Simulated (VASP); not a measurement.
# Infrared spectrum of BiTeI from first principles

BiTeI, trigonal, space group P3m1 (No. 156), a = 4.303 Å and c = 6.680 Å. The modes were computed with LDA in VASP (8 × 8 × 4 k-points), at the computed lattice constants. Each line is drawn with a width of 4 cm⁻¹, chosen for the plot; the lines are those of transverse modes, and the longitudinal ones of polar modes lie higher.

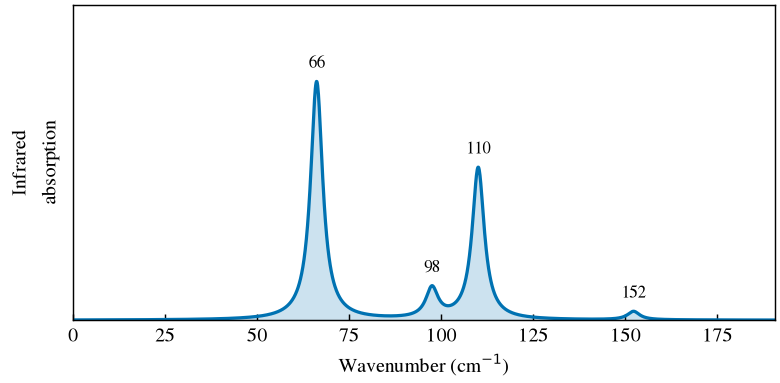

Of the 9 modes at the zone centre three are acoustic. The other 6 lie at four frequencies. The strongest infrared line is the one at 66.2 cm⁻¹.

| frequency (cm⁻¹) | modes | infrared (strongest = 100) |
| --- | --- | --- |
| 66.2 | 2 | 100 |
| 97.5 | 1 | 12 |
| 110.1 | 2 | 64 |
| 152.2 | 1 | 3.5 |

Run time: 23 min on 2 MPI ranks of Intel Xeon Platinum 8488C (Sapphire Rapids), shared host (VASP, DFPT phonons and dielectric response, LDA, BiTeI, 3 atoms, k-mesh 8×8×4, cutoff 450 eV).
